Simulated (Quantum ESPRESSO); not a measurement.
# MnGa: parallel and opposed starts, part 2 of 2

Does MnGa prefer parallel or opposed moments, or none?

Quantum ESPRESSO 7.5; PBE; plane waves with GBRV 1.5 PBE potentials, no spin-orbit coupling.

So far, absolute magnetization (μB): step 2 (start 1: ferro +) 2.40.

## (4) Run 3, typed as antiferro q=(0,0,1/2) +−

The cell is doubled to 4 atoms to hold this order.

pw.py

```python
from ase import Atoms
from ase.calculators.espresso import Espresso, EspressoProfile

atoms = Atoms(['Mn', 'Mn', 'Ga', 'Ga'],
    cell=[[2.7474043, 0.0, 0.0],
         [-1.37370215, 2.37932191, 0.0],
         [0.0, 0.0, 8.237676]],
    scaled_positions=[[0.0, 0.0, 0.0],
         [0.0, 0.0, 0.5],
         [0.33333333, 0.66666667, 0.25],
         [0.33333333, 0.66666667, 0.75]],
    pbc=True,
    magmoms=[3.5, -3.5, 0.0, 0.0])
input_data = {
    'control': {'calculation': 'scf', 'prefix': 'pwscf', 'outdir': './tmp', 'disk_io': 'nowf'},
    'system': {'ecutwfc': 40.0, 'ecutrho': 280.0, 'nbnd': 44, 'occupations': 'smearing', 'smearing': 'fd', 'degauss': 0.00999582, 'nspin': 2},
    'electrons': {'conv_thr': 8e-09, 'electron_maxstep': 150, 'mixing_beta': 0.3},
}
atoms.calc = Espresso(
    profile=EspressoProfile(command='mpirun -n 2 pw.x -nk 2', pseudo_dir='pseudo'),
    pseudopotentials={'Ga': 'ga_pbe_v1.4.uspp.F.UPF', 'Mn': 'mn_pbe_v1.5.uspp.F.UPF'},
    input_data=input_data,
    kpts=(12, 12, 6),
    koffset=(0, 0, 0))
energy = atoms.get_potential_energy(force_consistent=True)
print(f'free energy: {energy:.6f} eV')
print('site moments (muB):', atoms.get_magnetic_moments().round(3))
```

Run with:

```bash
$ OMP_NUM_THREADS=1 python3 pw.py > pw.log
```

Output:

```text
     [... lines left out ...]
free energy: -17049.451704 eV
site moments (muB): [ 2.247 -2.247 -0.    -0.   ]
--- espresso.pwo ---
Program PWSCF v.7.5 starts
     [... lines left out ...]
     number of atoms/cell      =            4
     [... lines left out ...]
     number of electrons       =        68.00
     number of Kohn-Sham states=           44
     kinetic-energy cutoff     =      40.0000  Ry
     charge density cutoff     =     280.0000  Ry
     scf convergence threshold =      8.0E-09
     [... lines left out ...]
     12 Sym. Ops. (no inversion) found
     [... lines left out ...]
     number of k points=    76  Fermi-Dirac smearing, width (Ry)=  0.0100
     [... lines left out ...]
     iteration # 17     ecut=    40.00 Ry     beta= 0.30
     [... lines left out ...]
     Magnetic moment per site  (integrated on atomic sphere of radius R)
     atom   1 (R=0.390)  charge= 13.4984  magn=  2.2474
     atom   2 (R=0.390)  charge= 13.4984  magn= -2.2473
     atom   3 (R=0.390)  charge= 17.4453  magn= -0.0000
     atom   4 (R=0.390)  charge= 17.4453  magn= -0.0000
     [... lines left out ...]
     the Fermi energy is    16.0507 ev
!    total energy              =   -1253.11169683 Ry
     estimated scf accuracy    <          4.1E-09 Ry
     smearing contrib. (-TS)   =      -0.01644563 Ry
     [... lines left out ...]
     total magnetization       =     0.00 Bohr mag/cell
     absolute magnetization    =     4.86 Bohr mag/cell
     convergence has been achieved in  17 iterations
```

It took 83 s on 2 MPI ranks of Intel Xeon 6975P-C (Granite Rapids), shared host; peak memory 0.48 GiB.

Spin moment in the atom's sphere by atom:

```csv
atom,spin moment in the atom's sphere (μB)
Mn1,2.25
Mn2,-2.25
Ga3,0.00
Ga4,0.00
```

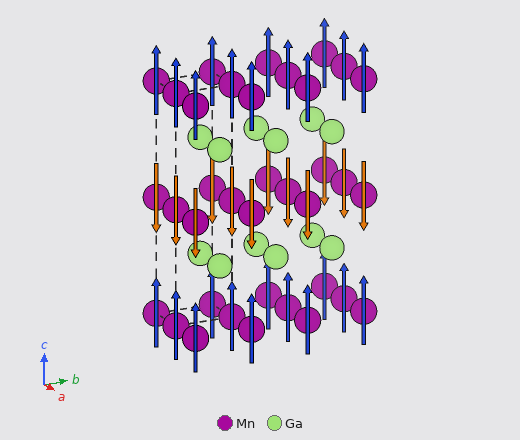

Spin moment in the atom's sphere as arrows, the longest 2.25 μB. Up and down stand for the sign. Arrows give size and sign along the axis of quantisation, drawn up and down the page. The two directions have two colours. 2×3×1 cells are drawn. Some periodic images of atoms are drawn too.

This step gave:

```yaml
smearing_term_ts: 0.2238 eV
magnetization: 0 μB
absolute_magnetization: 4.858 μB
final_state: antiferromagnetic
```

## (5) Run 4, typed as antiferro q=(0,1/2,1/2) +−

The cell is doubled to 4 atoms to hold this order.

Edit pw.py of step 4 so:

```diff
@@ -5,8 +5,8 @@
     cell=[[2.7474043, 0.0, 0.0],
-         [-1.37370215, 2.37932191, 0.0],
-         [0.0, 0.0, 8.237676]],
+         [-2.7474043, 4.75864383, 0.0],
+         [-1.37370215, 2.37932191, 4.118838]],
     scaled_positions=[[0.0, 0.0, 0.0],
-         [0.0, 0.0, 0.5],
-         [0.33333333, 0.66666667, 0.25],
-         [0.33333333, 0.66666667, 0.75]],
+         [0.0, 0.5, 0.0],
+         [0.33333333, 0.08333333, 0.5],
+         [0.33333333, 0.58333333, 0.5]],
     pbc=True,
@@ -22,3 +22,3 @@
     input_data=input_data,
-    kpts=(12, 12, 6),
+    kpts=(12, 6, 12),
     koffset=(0, 0, 0))
```

Run with:

```bash
$ OMP_NUM_THREADS=1 python3 pw.py > pw.log
```

Output:

```text
     [... lines left out ...]
free energy: -17049.368359 eV
site moments (muB): [ 2.227 -2.228  0.    -0.   ]
--- espresso.pwo ---
Program PWSCF v.7.5 starts
     [... lines left out ...]
     number of atoms/cell      =            4
     [... lines left out ...]
     number of electrons       =        68.00
     number of Kohn-Sham states=           44
     kinetic-energy cutoff     =      40.0000  Ry
     charge density cutoff     =     280.0000  Ry
     scf convergence threshold =      8.0E-09
     [... lines left out ...]
      4 Sym. Ops. (no inversion) found
     [... lines left out ...]
     number of k points=   154  Fermi-Dirac smearing, width (Ry)=  0.0100
     [... lines left out ...]
     iteration # 17     ecut=    40.00 Ry     beta= 0.30
     [... lines left out ...]
     Magnetic moment per site  (integrated on atomic sphere of radius R)
     atom   1 (R=0.390)  charge= 13.4996  magn=  2.2274
     atom   2 (R=0.390)  charge= 13.4996  magn= -2.2279
     atom   3 (R=0.390)  charge= 17.4461  magn=  0.0000
     atom   4 (R=0.390)  charge= 17.4461  magn= -0.0000
     [... lines left out ...]
     the Fermi energy is    16.1567 ev
!    total energy              =   -1253.10557104 Ry
     estimated scf accuracy    <          2.5E-09 Ry
     smearing contrib. (-TS)   =      -0.01900464 Ry
     [... lines left out ...]
     total magnetization       =    -0.00 Bohr mag/cell
     absolute magnetization    =     4.83 Bohr mag/cell
     convergence has been achieved in  17 iterations
```

It took 3.2 min on 2 MPI ranks; peak memory 0.65 GiB; 6.3 min of CPU time.

Read from the output:

```yaml
smearing_term_ts: 0.2586 eV
magnetization: 0 μB
absolute_magnetization: 4.83 μB
final_state: antiferromagnetic
largest_moment: 2.228 μB
```

## (6) Run 5, typed as no spin polarisation

pw.py

```python
from ase import Atoms
from ase.calculators.espresso import Espresso, EspressoProfile

atoms = Atoms(['Mn', 'Ga'],
    cell=[[2.7474043, 0.0, 0.0],
         [-1.37370215, 2.37932191, 0.0],
         [0.0, 0.0, 4.118838]],
    scaled_positions=[[0.0, 0.0, 0.0],
         [0.33333333, 0.66666667, 0.5]],
    pbc=True)
input_data = {
    'control': {'calculation': 'scf', 'prefix': 'pwscf', 'outdir': './tmp', 'disk_io': 'nowf'},
    'system': {'ecutwfc': 40.0, 'ecutrho': 280.0, 'nbnd': 24, 'occupations': 'smearing', 'smearing': 'fd', 'degauss': 0.00999582},
    'electrons': {'conv_thr': 4e-09, 'electron_maxstep': 150, 'mixing_beta': 0.3},
}
atoms.calc = Espresso(
    profile=EspressoProfile(command='mpirun -n 2 pw.x -nk 2', pseudo_dir='pseudo'),
    pseudopotentials={'Ga': 'ga_pbe_v1.4.uspp.F.UPF', 'Mn': 'mn_pbe_v1.5.uspp.F.UPF'},
    input_data=input_data,
    kpts=(12, 12, 12),
    koffset=(0, 0, 0))
energy = atoms.get_potential_energy(force_consistent=True)
print(f'free energy: {energy:.6f} eV')
```

Run with:

```bash
$ OMP_NUM_THREADS=1 python3 pw.py > pw.log
```

Output:

```text
     [... lines left out ...]
free energy: -8524.480705 eV
--- espresso.pwo ---
Program PWSCF v.7.5 starts
     [... lines left out ...]
     number of atoms/cell      =            2
     [... lines left out ...]
     number of electrons       =        34.00
     number of Kohn-Sham states=           24
     kinetic-energy cutoff     =      40.0000  Ry
     charge density cutoff     =     280.0000  Ry
     scf convergence threshold =      4.0E-09
     [... lines left out ...]
     12 Sym. Ops. (no inversion) found
     [... lines left out ...]
     number of k points=   133  Fermi-Dirac smearing, width (Ry)=  0.0100
     [... lines left out ...]
     iteration # 12     ecut=    40.00 Ry     beta= 0.30
     [... lines left out ...]
     the Fermi energy is    15.9425 ev
!    total energy              =    -626.53783040 Ry
     estimated scf accuracy    <          2.7E-10 Ry
     smearing contrib. (-TS)   =      -0.01370132 Ry
     [... lines left out ...]
     convergence has been achieved in  12 iterations
```

Elapsed: 13 s, on 2 MPI ranks; peak memory 0.28 GiB.

Read from the output:

```
smearing term TS : 0.1864 eV
final state      : non-magnetic (no spin polarisation)
```

## (7) An input with a fault

As a test, an input with a fault in it is run.

pw.in

```
&CONTROL
  calculation = 'scf'
  prefix = 'pwscf'
  outdir = './tmp'
  pseudo_dir = './pseudo'
  disk_io = 'nowf'
/
&SYSTEM
  ibrav = 0
  nat = 2
  ntyp = 2
  encut = 500
  ecutwfc = 40
  ecutrho = 280
  nbnd = 26
  occupations = 'smearing'
  smearing = 'fd'
  degauss = 0.00999582
  nspin = 2
  starting_magnetization(1) = 0.2333
  starting_magnetization(2) = 0
/
&ELECTRONS
  conv_thr = 4d-09
  electron_maxstep = 60
  mixing_beta = 0.3
/
ATOMIC_SPECIES
Mn     54.9380 mn_pbe_v1.5.uspp.F.UPF
Ga     69.7230 ga_pbe_v1.4.uspp.F.UPF
CELL_PARAMETERS angstrom
   2.7474042958    0.0000000000    0.0000000000
  -1.3737021479    2.3793219146    0.0000000000
   0.0000000000    0.0000000000    4.1188380000
ATOMIC_POSITIONS crystal
Mn      0.0000000000    0.0000000000    0.0000000000
Ga      0.3333333300    0.6666666700    0.5000000000
K_POINTS automatic
12 12 12 0 0 0
```

Run with:

```bash
$ OMP_NUM_THREADS=1 mpirun -n 2 pw.x -nk 2 -in pw.in > pw.out
```

Output:

```text
     [... lines left out ...]
Program PWSCF v.7.5 starts
     Error in routine  read_namelists (1):
      bad line in namelist &system: "  encut = 500" (error could be in the previous line)
 %%%%%%%%%%%%%%%%%%%%%%%%%%%%%%%%%%%%%%%%%%%%%%%%%%%%%%%%%%%%%%%%%%%%%%%%%%%%%%
     stopping ...
```

It took 0.7 s on 2 MPI ranks; peak memory 0.05 GiB.

The input was rejected at the start.

The program's message: “read_namelists (1): bad line in namelist &system: " encut = 500" (error could be in the previous line)”

The fault put into the input: a keyword of another program.

## (8) The states side by side

An order is kept where moments of 0.15 μB or more survive with the typed signs; meshes match where a doubled cell samples the same k points as the first cell.

Orders:

```csv
start,final state,typed order kept,energy over the lowest (meV a seeded atom),largest site moment (μB),net moment (μB a cell of the first run),mesh matched,CPU time (s)
ferro +,ferromagnetic,yes,0,2.188,2.091,yes,57.12
"antiferro q=(0,1/2,0) +-",antiferromagnetic,yes,6.041,2.38,0,yes,358.3
"antiferro q=(0,0,1/2) +-",antiferromagnetic,yes,5.078,2.247,0,yes,165.4
"antiferro q=(0,1/2,1/2) +-",antiferromagnetic,yes,46.75,2.228,0,yes,378.5
no spin polarisation,non-magnetic,-,250.2,0,0,yes,25
```

## (9) Summary of results

```json
{
 "lowest state found": "ferromagnetic (from ferro +)",
 "largest site moment": "2.19 μB",
 "next state with moments": "antiferromagnetic, 5.08 meV a seeded atom higher",
 "state without moments": "250 meV a seeded atom higher"
}
```

What this shows: Forming the moments gains more than four times the spread of the orders, as local moments do. The smearing terms TS of the orders run from 98 to 129 meV a seeded atom, so the differences would change at a smaller width: an order with a larger TS is lowered more by the smearing. Only these 5 starts were compared; other wavevectors, canted and longer-period orders were not. Energies are free energies at an electronic temperature of 1580 K, which lowers moments and differences where the moments are itinerant.

[Logs and program files are shortened in this print: banners, set-up blocks, solver, clock and traceback lines can be left out without a mark of their own.]

[Logs are printed without paths, hosts, clocks, repeated set-up lines and the standing remarks that a program may print on its own settings, such as how far it seeks lower states.]

[Hosts, paths, dates, database ids (printed as entryN), source tags and the programs' standing remarks are cut or masked in the printed files.]

[Where a cell is said to come from a database of computed structures, the database is the Materials Project.]
